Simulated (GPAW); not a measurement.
# CuI: electron bands

CuI in the tetragonal space group P4/nmm, a = 4.090 Å and c = 6.551 Å. The bands below were computed with LDA in GPAW (a plane-wave cutoff of 600 eV). Dots are the computed points. Zero is the top of the valence band.

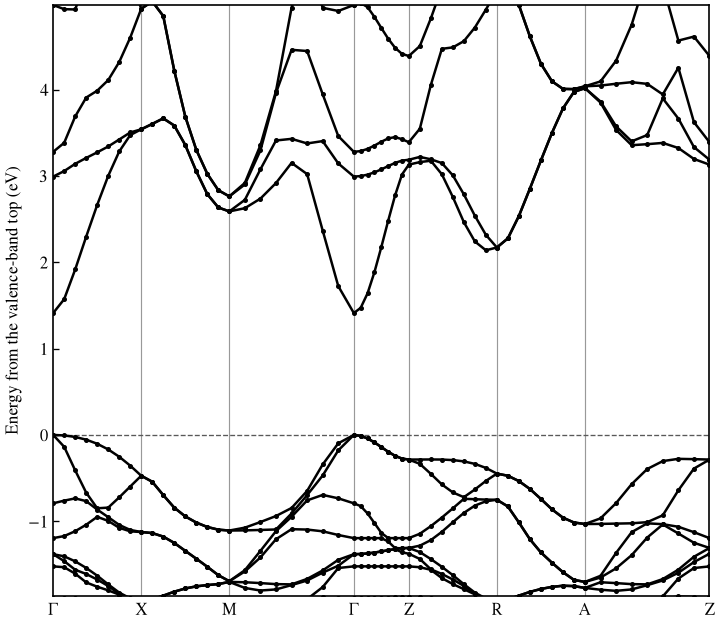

Both band edges lie at Γ on this path. The gap is 1.41 eV and direct on this path, to within 0.01 eV. LDA as a rule gives too small a gap, so the measured one is probably larger. Spin–orbit coupling is left out; with I in the crystal it would split and shift some of these bands, gaps included. CuI normally takes another structure (F4̄3m).

Measured cost of this study's runs, whether or not they are used above (GPAW, LDA, CuI, 4 atoms, cutoff 600 eV), all on 4 MPI ranks of Arm Neoverse V2, shared host:

| run | k-mesh | wall time |
| --- | --- | --- |
| SCF | 6×6×4 | 12 s |
| bands | – | 26 s |

Each time is that of one step. Some steps read the files of earlier runs, which need not all be listed here.
